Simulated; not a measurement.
In doubt: masses and optical values from hybrid runs of this build are listed as unsure (in some of the runs), which bears on the screening that GW takes from such a start.

The crystal is AlN (F-43m).

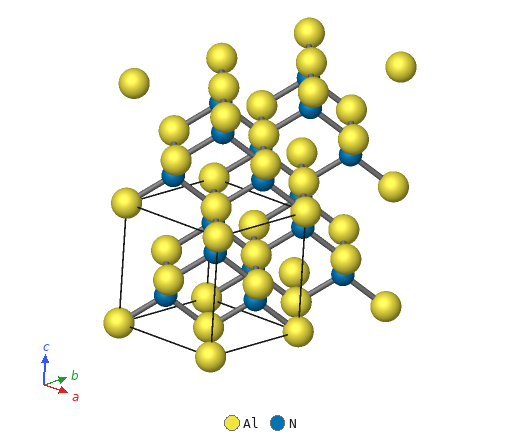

The structure (aluminium yellow, nitrogen blue). Bonds to atoms that aren't drawn are left out. 1×2×2 conventional cells are drawn. Some periodic images of atoms are drawn too.

```xyz
2
Lattice="0.0000 2.1840 2.1840 2.1840 0.0000 2.1840 2.1840 2.1840 0.0000" Properties=species:S:1:pos:R:3 pbc="T T T"
Al    0.0000    0.0000    0.0000
N     3.2760    3.2760    3.2760
```

The cell and positions are those that the Materials Project relaxed with its own functionals (PBE, PBE+U or r2SCAN), kept fixed. This is not the form that AlN usually takes at ambient conditions.

Gaps computed with an electronic-structure code without a self-energy: HSE06 4.55 eV, r2SCAN 3.93 eV and PBE0 5.29 eV.

Estimate the G0W0@HSE06 gap with 6×6×6 mesh, 62 empty bands, screening to 120 eV, PAW set soft_1 files.

About 5.20 eV: on its mesh the run moves the gap from 4.55 eV by +0.64 eV. Among the scalar-relativistic levels given, PBE0 is nearest (+0.09 eV). Bands and cutoff are finite, so the gap is not at the basis limit. The miss can reach some tenths of an eV and take either sign; the mesh is an error of its own.

Wall times in the study that this comes from, which may hold more runs than are used here (AlN, 2 atoms), all on 1 × NVIDIA H100 80GB HBM3 (shared by up to 6 runs) with 3 threads of AMD EPYC 7R13 (Zen 3), shared host:

| run | level | k-mesh | cutoff | empty bands | screening cutoff | frequencies | wall time |
| --- | --- | --- | --- | --- | --- | --- | --- |
| SCF and bands | HSE06 | 6×6×6 | 420 eV | – | – | – | 16 s |
| SCF and bands | r2SCAN | 10×10×10 | 500 eV | – | – | – | 12 s |
| G0W0 | HSE06 | 6×6×6 | 420 eV | 62 | 120 eV | contour deformation | 22 s |
| SCF and bands | PBE0 | 6×6×6 | 420 eV | – | – | – | 20 s |

[Paths, hosts, dates, memory and timing lines, banners, echoed tables and standing remarks are left out of the program output.]

[Logs are printed without paths, hosts, clocks, repeated set-up lines and the standing remarks that a program may print on its own settings, such as how far it seeks lower states.]

[Runs of the session that timed out or met a known fault of the program may be left out.]

[Cells called generated may have been cut or substituted from an entry of the Crystallography Open Database or the Materials Project.]

[Hosts, paths, dates, database ids (printed as entryN), source tags and the programs' standing remarks are cut or masked in the printed files.]
